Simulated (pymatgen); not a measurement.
# ZnSe seen with X-rays and with neutrons

ZnSe in the tetragonal space group P4/nmm, with a = 4.108 Å and c = 6.070 Å (computed by DFT). Both patterns were computed from this one structure by kinematic theory, for Cu Kα radiation (1.5418 Å) and neutrons of 1.909 Å (nuclear scattering alone). The axis Q = 4π sin θ/λ doesn’t depend on the wavelength, so lines of the same planes stand at the same place.

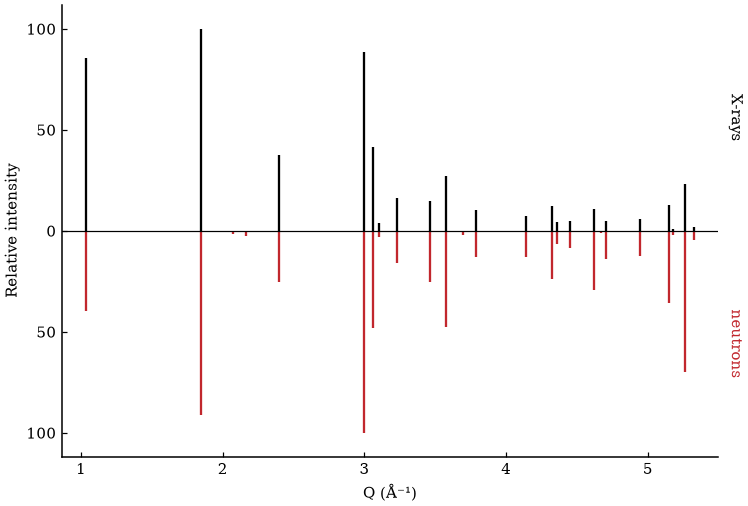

In the range that both cover, (101) (d = 3.402 Å) is the strongest line with X-rays and (112) (d = 2.099 Å) with neutrons. (312) goes from 23 % with X-rays to 70 % with neutrons. (001) goes from 85 % with X-rays to 40 % with neutrons. X-rays scatter from electrons, so Se with 34 of them outweighs Zn with 30, and the atoms' scattering falls off towards high Q. Neutrons scatter from nuclei, without such a fall-off, and with scattering lengths that have nothing to do with the number of electrons: 8.0 fm for Se and 5.7 fm for Zn. The X-ray pattern was computed with B factors of 0.5 to 0.7 Å², the neutron pattern with B factors of 1.3 to 1.4 Å². Both patterns are scaled to their strongest line in the range shown, and some weak lines are left out. ZnSe normally takes another structure (F4̄3m).

What the underlying runs cost (pymatgen, ZnSe), all on 1 thread of Arm Neoverse V2, shared host:

| run | wall time |
| --- | --- |
| X-ray powder pattern | 1.2 s |
| neutron powder pattern | 1.4 s |
